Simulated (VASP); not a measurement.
# SnPHO3: interstitial B from one void to a neighbouring one, part 4 of 6

How hard is this move in SnPHO3: interstitial B from one void to a neighbouring one? Both ends are relaxed first, then a band of images between them. The start is a cell from a database of measured crystal structures.

VASP 6.6.1, plane waves and PAW; the level of theory is named at each step.

So far. Step 2 (Relax the host again, on a new basis): The run ended after 14 ionic steps, 0.002 eV below its first step, once forces and stress met EDIFFG = -0.03.

## 6. Going on with the relaxation

Level of this step: PBE; plane waves and PAW (Sn, P, O, H, B) (VASP).

The relaxation goes on from its last finished geometry.

This cell carries charge -1, set by NELECT and balanced by a uniform background.

INCAR

```
SYSTEM = Sn4BP4H4O12
PREC = Normal
ENCUT = 400
EDIFF = 1E-05
NELM = 120
ISMEAR = 0
SIGMA = 0.05
LREAL = Auto
ALGO = Fast
GGA = PE
NELECT = 116
NBANDS = 75
LORBIT = 11
LWAVE = .FALSE.
LCHARG = .FALSE.
KPAR = 3
LASPH = .TRUE.
IBRION = 2
NSW = 60
ISIF = 2
EDIFFG = -0.05
POTIM = 0.25
MAXMIX = 40
ISYM = 0
```

POSCAR

```
Sn4BP4H4O12
1.0
    3.6294369198     -6.4264873736      0.0592657752
    3.6294369198      6.4264873736      0.0592657752
   -4.7989262640      0.0000000000      8.3366352780
Sn P O H B
4 4 12 4 1
Direct
    0.9577820408      0.1665094007      0.3467440362
    0.9846645653      0.2691661482      0.7823350279
    0.2631224879      0.9746119174      0.0488057762
    0.2498235789      0.9927690197      0.5533329714
    0.3324377972      0.6246696867      0.1813395070
    0.3793239963      0.6705169706      0.6997731792
    0.6398319172      0.3437018080      0.4444234149
    0.6310914298      0.3569064656      0.9362266558
    0.1847228199      0.6114212894      0.2685523956
    0.2125828823      0.6096554786      0.7820987452
    0.5788505126      0.2020498168      0.0252293434
    0.5860453824      0.2010084967      0.5444422647
    0.4421656674      0.8463488527      0.1458605793
    0.4311128918      0.8853351197      0.6703351304
    0.8530706542      0.3862675744      0.4179012861
    0.8391272711      0.4135878865      0.8967883320
    0.2181022651      0.3984306017      0.0264658844
    0.3049137272      0.4645504318      0.5546672649
    0.4179942552      0.2284632683      0.2912665880
    0.4092083012      0.2637993268      0.7903484191
    0.5367346415      0.6591520148      0.2795464649
    0.6001127283      0.7560131631      0.8115653849
    0.7053377101      0.5777455720      0.0387589091
    0.7116677557      0.5712887992      0.5306067552
    0.8878069118      0.9600728050      0.5302990777
```

KPOINTS

```
Automatic mesh
0
Gamma
2 2 2
0 0 0
```

Potentials, in the order of the species: Sn, P, O, H and B (PBE family, release 64).

Launch:

```bash
> mpirun -np 3 vasp_std
```

What it wrote:

```text
[... set-up lines as in an earlier step ...]
 entering main loop
       N       E                     dE             d eps       ncg     rms          rms(c)
DAV:   1     0.676269192911E+03    0.67627E+03   -0.48236E+04  1232   0.111E+03
DAV:   2    -0.929593084787E+02   -0.76923E+03   -0.74294E+03  1476   0.275E+02
DAV:   3    -0.164057589294E+03   -0.71098E+02   -0.70344E+02  1448   0.906E+01
DAV:   4    -0.165748019070E+03   -0.16904E+01   -0.16836E+01  1504   0.138E+01
DAV:   5    -0.165801942081E+03   -0.53923E-01   -0.53877E-01  1480   0.221E+00BRMIX: very serious problems
 the old and the new charge density differ
 old charge density:   115.00000 new  116.00000
BRMIX: very serious problems
 the old and the new charge density differ
 old charge density:   115.00000 new  116.00000
BRMIX: very serious problems
 the old and the new charge density differ
 old charge density:   115.00000 new  116.00000
    0.410E+01
RMM:   6    -0.145141934216E+03    0.20660E+02   -0.80305E+01  1200   0.278E+01    0.196E+01
RMM:   7    -0.145587956532E+03   -0.44602E+00   -0.12060E+01  1223   0.936E+00    0.815E+00
RMM:   8    -0.145371270717E+03    0.21669E+00   -0.13000E+00  1202   0.416E+00    0.180E+00
RMM:   9    -0.145410368452E+03   -0.39098E-01   -0.45019E-01  1297   0.199E+00    0.528E-01
RMM:  10    -0.145422486476E+03   -0.12118E-01   -0.13226E-01  1438   0.942E-01    0.440E-01
RMM:  11    -0.145423560555E+03   -0.10741E-02   -0.16301E-02  1221   0.433E-01    0.881E-02
RMM:  12    -0.145424105550E+03   -0.54499E-03   -0.37137E-03  1312   0.187E-01    0.616E-02
RMM:  13    -0.145424206212E+03   -0.10066E-03   -0.85469E-04  1268   0.908E-02    0.355E-02
RMM:  14    -0.145424209775E+03   -0.35626E-05   -0.26344E-04  1274   0.506E-02    0.193E-02
RMM:  15    -0.145424214694E+03   -0.49195E-05   -0.48220E-05   966   0.212E-02
   1 F= -.14542421E+03 E0= -.14542421E+03  d E =-.145424E+03
 curvature:   0.00 expect dE= 0.000E+00 dE for cont linesearch  0.000E+00
 trial: gam= 0.00000 g(F)=  0.228E-02 g(S)=  0.000E+00 ort = 0.000E+00 (trialstep = 0.100E+01)
 search vector abs. value=  0.228E-02
 bond charge predicted
       N       E                     dE             d eps       ncg     rms          rms(c)
DAV:   1    -0.145425366662E+03   -0.11569E-02   -0.16116E-01  1361   0.166E+00    0.247E-01
RMM:   2    -0.145425743372E+03   -0.37671E-03   -0.47347E-03  1201   0.255E-01    0.825E-02
RMM:   3    -0.145425673463E+03    0.69910E-04   -0.51980E-04  1207   0.886E-02    0.410E-02
RMM:   4    -0.145425676440E+03   -0.29769E-05   -0.34422E-04  1203   0.600E-02    0.281E-02
RMM:   5    -0.145425669744E+03    0.66959E-05   -0.57264E-05  1089   0.270E-02
   2 F= -.14542567E+03 E0= -.14542567E+03  d E =-.145505E-02
[... from here on, the cycles between the ionic steps are left out ...]
   3 F= -.14542579E+03 E0= -.14542579E+03  d E =-.157508E-02
   4 F= -.14542691E+03 E0= -.14542691E+03  d E =-.112297E-02
   5 F= -.14542741E+03 E0= -.14542741E+03  d E =-.162259E-02
   6 F= -.14542824E+03 E0= -.14542824E+03  d E =-.823037E-03
   7 F= -.14542904E+03 E0= -.14542904E+03  d E =-.162699E-02
   8 F= -.14542999E+03 E0= -.14542999E+03  d E =-.948129E-03
   9 F= -.14543026E+03 E0= -.14543026E+03  d E =-.121715E-02
  10 F= -.14543111E+03 E0= -.14543111E+03  d E =-.855040E-03
  11 F= -.14543178E+03 E0= -.14543178E+03  d E =-.152086E-02
  12 F= -.14543224E+03 E0= -.14543224E+03  d E =-.466300E-03
  13 F= -.14543325E+03 E0= -.14543325E+03  d E =-.147029E-02
  14 F= -.14543359E+03 E0= -.14543359E+03  d E =-.181036E-02
  15 F= -.14543371E+03 E0= -.14543371E+03  d E =-.193127E-02
  16 F= -.14543444E+03 E0= -.14543444E+03  d E =-.732796E-03
  17 F= -.14543560E+03 E0= -.14543560E+03  d E =-.189194E-02
  18 F= -.14543652E+03 E0= -.14543652E+03  d E =-.920896E-03
  19 F= -.14543804E+03 E0= -.14543804E+03  d E =-.243736E-02
  20 F= -.14543813E+03 E0= -.14543813E+03  d E =-.252994E-02
  21 F= -.14543892E+03 E0= -.14543892E+03  d E =-.785936E-03
  22 F= -.14544023E+03 E0= -.14544023E+03  d E =-.209770E-02
  23 F= -.14544146E+03 E0= -.14544146E+03  d E =-.122950E-02
  24 F= -.14544278E+03 E0= -.14544278E+03  d E =-.254995E-02
  25 F= -.14544335E+03 E0= -.14544335E+03  d E =-.575338E-03
  26 F= -.14544467E+03 E0= -.14544467E+03  d E =-.189444E-02
  27 F= -.14544539E+03 E0= -.14544539E+03  d E =-.261609E-02
  28 F= -.14544717E+03 E0= -.14544717E+03  d E =-.177544E-02
  29 F= -.14544787E+03 E0= -.14544787E+03  d E =-.247455E-02
  30 F= -.14544885E+03 E0= -.14544885E+03  d E =-.983973E-03
  31 F= -.14544951E+03 E0= -.14544951E+03  d E =-.164179E-02
  32 F= -.14545044E+03 E0= -.14545044E+03  d E =-.927657E-03
  33 F= -.14545089E+03 E0= -.14545089E+03  d E =-.138024E-02
  34 F= -.14545175E+03 E0= -.14545175E+03  d E =-.859391E-03
  35 F= -.14545231E+03 E0= -.14545231E+03  d E =-.141589E-02
  36 F= -.14545293E+03 E0= -.14545293E+03  d E =-.621818E-03
  37 F= -.14545323E+03 E0= -.14545323E+03  d E =-.921156E-03
 curvature:  -4.57 expect dE=-0.697E-02 dE for cont linesearch -0.777E-05
 trial: gam= 0.45993 g(F)=  0.153E-02 g(S)=  0.000E+00 ort = 0.138E-03 (trialstep = 0.690E+00)
 search vector abs. value=  0.403E-02
 bond charge predicted
       N       E                     dE             d eps       ncg     rms          rms(c)
DAV:   1    -0.145453854980E+03   -0.62775E-03   -0.14151E-01  1230   0.154E+00    0.122E-01
RMM:   2    -0.145454136161E+03   -0.28118E-03   -0.34509E-03  1200   0.222E-01    0.598E-02
RMM:   3    -0.145454134120E+03    0.20411E-05   -0.47711E-04  1224   0.810E-02    0.402E-02
RMM:   4    -0.145454126687E+03    0.74330E-05   -0.10850E-04  1208   0.342E-02    0.188E-02
RMM:   5    -0.145454126334E+03    0.35312E-06   -0.27931E-05   819   0.176E-02
  38 F= -.14545413E+03 E0= -.14545413E+03  d E =-.898465E-03
 trial-energy change:   -0.000898  1 .order   -0.000879   -0.001097   -0.000662
 step:   1.7406(harm=  1.7406)  dis= 0.00704  next Energy=  -145.454611 (dE=-0.138E-02)
 reached required accuracy - stopping structural energy minimisation
```

Run time: 10 min. Hardware: 3 MPI ranks of Intel Xeon Platinum 8259CL at 2.50GHz (Skylake/Cascade Lake), shared host; peak memory 1 GiB; 31 min of CPU time.

From OUTCAR (step 6):

```text
NELECT = 116

 ion  position               nearest neighbor table
   1  0.958  0.167  0.347-  15 2.17  18 2.25  25 2.57   4 3.50
   2  0.985  0.269  0.782-  16 2.17  17 2.17  10 2.19  25 2.54   6 3.35
   3  0.263  0.975  0.049-  13 2.15  19 2.17  11 2.17   5 3.34
   4  0.250  0.993  0.553-  14 2.12  20 2.17  12 2.18  25 2.50   7 3.34   8 3.35   1 3.50
   5  0.332  0.625  0.181-  21 1.43   9 1.51  13 1.57  17 1.57   3 3.34
   6  0.379  0.671  0.700-  22 1.41  18 1.52  14 1.54  10 1.55   2 3.35
   7  0.640  0.344  0.444-  24 1.41  15 1.54  19 1.55  12 1.56   4 3.34
   8  0.631  0.357  0.936-  23 1.41  11 1.54  16 1.54  20 1.55   4 3.35
   9  0.185  0.611  0.269-   5 1.51
  10  0.213  0.610  0.782-   6 1.55   2 2.19
  11  0.579  0.202  0.025-   8 1.54   3 2.17
  12  0.586  0.201  0.544-   7 1.56   4 2.18
  13  0.442  0.846  0.146-   5 1.57   3 2.15
  14  0.431  0.885  0.670-   6 1.54   4 2.12
  15  0.853  0.386  0.418-   7 1.54   1 2.17
  16  0.839  0.414  0.897-   8 1.54   2 2.17
  17  0.218  0.398  0.026-   5 1.57   2 2.17
  18  0.305  0.465  0.555-   6 1.52   1 2.25
  19  0.418  0.228  0.291-   7 1.55   3 2.17
  20  0.409  0.264  0.790-   8 1.55   4 2.17
  21  0.537  0.659  0.280-   5 1.43
  22  0.600  0.756  0.812-   6 1.41
  23  0.705  0.578  0.039-   8 1.41
  24  0.712  0.571  0.531-   7 1.41
  25  0.888  0.960  0.530-   4 2.50   2 2.54   1 2.57

 E-fermi :   3.0614

 k-point     1 :       0.0000    0.0000    0.0000
  band No.  band energies     occupation
    ...
     54       0.1596      2.00000
     55       0.3373      2.00000
     56       0.4405      2.00000
     57       1.1480      2.00000
     58       2.7702      2.00000
     59       3.4793      0.00000
     60       4.1592      0.00000
     61       4.8018      0.00000
     62       5.3527      0.00000
     63       5.4600      0.00000
    ...

  Total        2.4072414     -1.5879991     -1.2105472      1.3580989     -1.5035528      0.8754570
  in kB        9.8250172     -6.4813266     -4.9407785      5.5430023     -6.1366642      3.5731271
  external PRESSURE =      -0.5323626 kB  Pullay stress =       0.0000000 kB

 POSITION                                       TOTAL-FORCE (eV/Angst)
 -----------------------------------------------------------------------------------
      2.38436     -5.09911      2.96538        -0.013169     -0.027776      0.012767
      0.79412     -4.63016      6.61415        -0.010149     -0.030794     -0.022818
      4.32330      4.51464      0.46427        -0.004150      0.011043      0.025518
      1.83301      4.78325      4.70058         0.036630     -0.006366      0.014053
      2.59458      1.94843      1.57410        -0.008987      0.004727      0.048946
      0.44246      1.85767      5.88313         0.006224     -0.023819      0.007769
      1.42258     -1.91830      3.76448         0.000602      0.027960     -0.017338
     -0.86210     -1.77877      7.86267         0.011056      0.029013     -0.006893
      1.65977      2.94207      2.21248         0.024774      0.026053     -0.014059
     -0.78958      2.51667      6.55913         0.027901     -0.002484      0.000165
      2.78007     -2.46877      0.26384         0.021017     -0.010773     -0.012758
      0.20723     -2.46855      4.56453        -0.024657     -0.011323     -0.011895
      4.02867      2.53653      1.29238        -0.016947      0.002495      0.000053
      1.54188      2.91990      5.67232        -0.017290     -0.012115      0.000028
      2.47795     -3.02419      3.60174        -0.027682     -0.004426      0.002385
      0.29586     -2.72370      7.49899        -0.030075      0.019588     -0.002156
      2.07938      1.20131      0.28904         0.014320      0.000686      0.040824
      0.14356      1.02485      4.64325        -0.017401      0.011092     -0.001907
      0.97744     -1.25114      2.44436         0.005159     -0.010325     -0.033051
     -1.34815     -0.93158      6.65311        -0.014271     -0.020434     -0.017869
      2.87307      0.87876      2.47459        -0.023578      0.029328     -0.016366
      1.00183      0.97325      6.82910         0.032320      0.007639     -0.001666
      4.51328     -0.83661      0.40579         0.004406     -0.026764     -0.008166
      2.07666     -0.90361      4.50063         0.004800     -0.012958      0.011808
      4.13088      0.42820      4.53969         0.019147      0.030732      0.002626
 -----------------------------------------------------------------------------------
    total drift:                               -0.006288     -0.001414      0.031519

  FREE ENERGIE OF THE ION-ELECTRON SYSTEM (eV)
  ---------------------------------------------------
  free  energy   TOTEN  =      -145.4541263338 eV

  energy  without entropy=     -145.4541263329  energy(sigma->0) =     -145.45412633

[... 6 parts as in an earlier step ...]

[... 8 further parts left out ...]
```

The steps of the relaxation (22 of 38):

| step | energy less that of the first step (eV) | largest force (eV/Å) |
| --- | --- | --- |
| 1 | 0.0000 | 0.1253 |
| 3 | -0.0016 | 0.0838 |
| 5 | -0.0032 | 0.1108 |
| 6 | -0.0040 | 0.0920 |
| 8 | -0.0058 | 0.0583 |
| 10 | -0.0069 | 0.0788 |
| 12 | -0.0080 | 0.1471 |
| 13 | -0.0090 | 0.0767 |
| 15 | -0.0095 | 0.1086 |
| 17 | -0.0114 | 0.1476 |
| 19 | -0.0138 | 0.1267 |
| 20 | -0.0139 | 0.1627 |
| 22 | -0.0160 | 0.1227 |
| 24 | -0.0186 | 0.2102 |
| 26 | -0.0205 | 0.1695 |
| 27 | -0.0212 | 0.2110 |
| 29 | -0.0237 | 0.1188 |
| 31 | -0.0253 | 0.1071 |
| 33 | -0.0267 | 0.1610 |
| 34 | -0.0275 | 0.0975 |
| 36 | -0.0287 | 0.0664 |
| 38 | -0.0299 | 0.0500 |

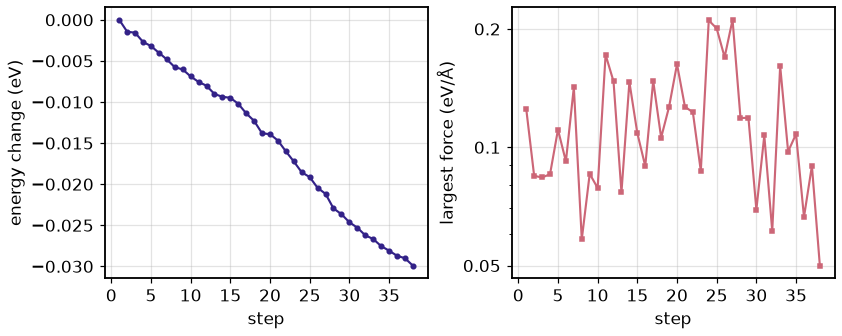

Energy and largest force along the relaxation.

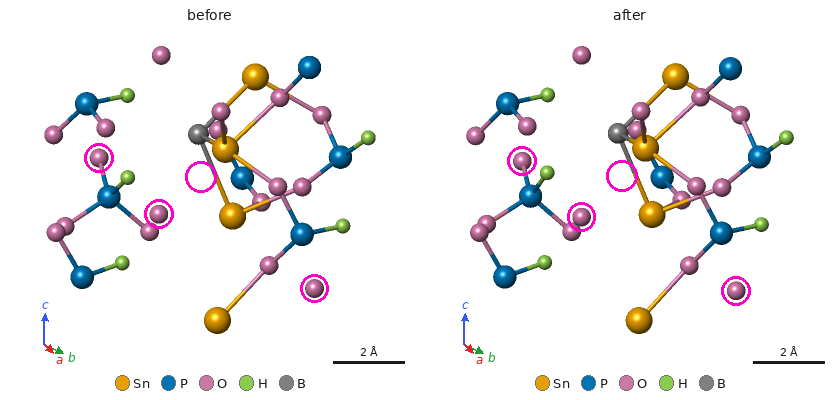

Before and after: the atoms that start within 5 Å of the centre. O9, which moves most, is ringed if it is among them. A ring with no atom in it marks the empty centre. Bonds to atoms that aren't drawn are left out.

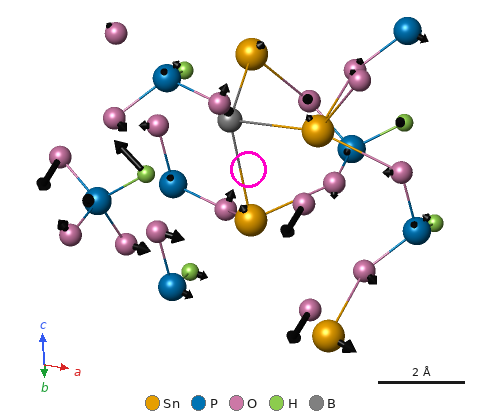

Displacements in the relaxation near the centre, exaggerated; the longest in the cell stands for 0.22 Å. A ring marks the centre wherever it is empty. Bonds to atoms that aren't drawn are left out.

The atoms that moved most (Å):

| atom | dx | dy | dz | length |
| --- | --- | --- | --- | --- |
| O9 | 0.059 | 0.200 | -0.074 | 0.221 |
| H21 | -0.126 | 0.092 | 0.073 | 0.172 |
| Sn3 | 0.065 | -0.058 | -0.016 | 0.089 |
| O11 | 0.067 | -0.047 | 0.007 | 0.082 |
| O13 | 0.052 | -0.061 | 0.000 | 0.080 |
| O16 | 0.053 | 0.011 | -0.051 | 0.075 |
| P5 | -0.009 | 0.070 | 0.006 | 0.071 |
| O17 | -0.031 | 0.042 | 0.032 | 0.062 |

Final coordinates:

```
Sn P O H B
1.0
     3.62944   -6.42649    0.05927
     3.62944    6.42649    0.05927
    -4.79893    0.00000    8.33664
Sn P O H B
4 4 12 4 1
Cartesian
  2.3844 -5.0991 2.9654
  0.7941 -4.6302 6.6141
  4.3233 4.5146 0.4643
  1.8330 4.7832 4.7006
  2.5946 1.9484 1.5741
  0.4425 1.8577 5.8831
  1.4226 -1.9183 3.7645
  -0.8621 -1.7788 7.8627
  1.6598 2.9421 2.2125
  -0.7896 2.5167 6.5591
  2.7801 -2.4688 0.2638
  0.2072 -2.4685 4.5645
  4.0287 2.5365 1.2924
  1.5419 2.9199 5.6723
  2.4780 -3.0242 3.6017
  0.2959 -2.7237 7.4990
  2.0794 1.2013 0.2890
  0.1436 1.0248 4.6432
  0.9774 -1.2511 2.4444
  -1.3481 -0.9316 6.6531
  2.8731 0.8788 2.4746
  1.0018 0.9733 6.8291
  4.5133 -0.8366 0.4058
  2.0767 -0.9036 4.5006
  4.1309 0.4282 4.5397
```

This step gave:

```
electronic cycles              : 201
electrons                      : 116
free energy (TOTEN)            : -145.4541 eV
Fermi energy                   : 3.061 eV
gap on the k-mesh              : 0.4004 eV
least direct gap on the k-mesh : 0.4004 eV
```

The run ended after 38 ionic steps, 0.030 eV below its first step, once the forces on the free atoms met EDIFFG = -0.05.

(Part 4 of 6 ends here.)

[Lines on the potential files, build, host, timing and source positions are cut from VASP's logs without a mark.]

[Logs are printed without paths, hosts, clocks, repeated set-up lines and the standing remarks that a program may print on its own settings, such as how far it seeks lower states.]

[Hosts, paths, dates, database ids (printed as entryN), source tags and the programs' standing remarks are cut or masked in the printed files.]

[Runs that stopped without an error message from VASP are left out.]
